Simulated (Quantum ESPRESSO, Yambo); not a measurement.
A series of runs on CdF2 (Fm-3m).

Symmetry: Fm-3m, No. 225, cubic system. Conventional cell: a = 5.388 Å, b = 5.388 Å, c = 5.388 Å, α = 90.00°, β = 90.00°, γ = 90.00°. Nearest to Cd lie 8 F at 2.33 Å. Nearest to F lie 4 Cd at 2.33 Å. Farther neighbours and most contacts between anions are not listed.

```
Cd F
1.0
     0.00000    2.69400    2.69400
     2.69400    0.00000    2.69400
     2.69400    2.69400    0.00000
Cd F
1 2
Direct
  0.00000 0.00000 0.00000
  0.25000 0.25000 0.25000
  0.75000 0.75000 0.75000
```

The cell and positions come from the Crystallography Open Database and are kept as given unless a step says otherwise.

Gaps on the mesh. One mesh (4×4×4), Godby-Needs plasmon pole, 180 bands in every cell; hydrostatic strain per length. Fractional positions are the same in all cells. Program: Yambo 5.3.0.

| run | strain (%) | PBE gap (eV) | G0W0 gap (eV) |
| --- | --- | --- | --- |
| -2 % | -2 | 3.349 | 5.694 |
| +0 % | 0 | 3.124 | 5.387 |
| +1 % | 1 | 3.015 | 5.229 |
| +2 % | 2 | 2.907 | 5.079 |

Q: Fit the last column against the strain by a parabola and predict the withheld run, -1 % (strain = -1). How good is the prediction?

A parabola y = a + b x + c x² by least squares on 4 rows; the slopes between neighbouring rows, -0.1537, -0.1575 and -0.1502 eV per %, rise and fall, which is numerical noise more than curvature, so slope and curvature are rough.

G0W0: 5.385 −0.1540 x +0.00029 x² eV, with an r.m.s. residual of 0.001 eV. It predicts 5.539 eV; the run gave 5.533 eV, a miss of −0.006 eV, 1 % of the range of the series. The prediction is good.

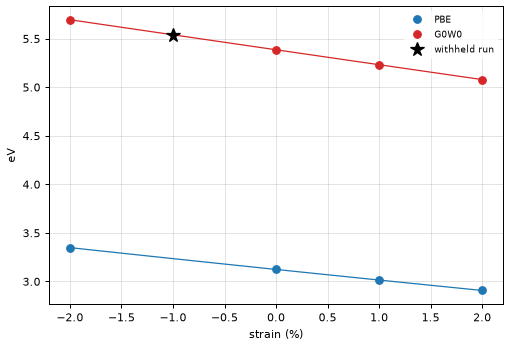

The fit and the withheld run.

At zero strain the slopes are −110 (PBE) and −154 (G0W0) meV per %. A change of 1 % in length is 3 % in volume, so the volume deformation potential of this gap is -5.13 eV in G0W0.

Limits: not at the basis limit; d shell near the gap, gap tends to lie low; no spin-orbit coupling; coarse k mesh.

Measured cost of this study's runs, whether or not they are used above (PBE, CdF2, 3 atoms, cutoff 94 Ry), all on 8 MPI ranks of Arm Neoverse V2, shared host:

| program | run | k-mesh | bands | runs | wall time |
| --- | --- | --- | --- | --- | --- |
| Quantum ESPRESSO's pw.x | SCF | 6×6×6 | – | 5 | 4.9 to 9.3 s each |
| Quantum ESPRESSO's pw.x | states at fixed density | 4×4×4 | 180 | 5 | 11 to 15 s each |

Each time is that of one step. Some steps read the files of earlier runs, which need not all be listed here.

[Paths, hosts, dates, memory and timing lines, banners, echoed tables and standing remarks are left out of the program output.]

[Logs are printed without paths, hosts, clocks, repeated set-up lines and the standing remarks that a program may print on its own settings, such as how far it seeks lower states.]

[Runs of the session that timed out or met a known fault of the program may be left out.]

[Hosts, paths, dates, database ids (printed as entryN), source tags and the programs' standing remarks are cut or masked in the printed files.]

[This study's Quantum ESPRESSO runs used version 7.5.]
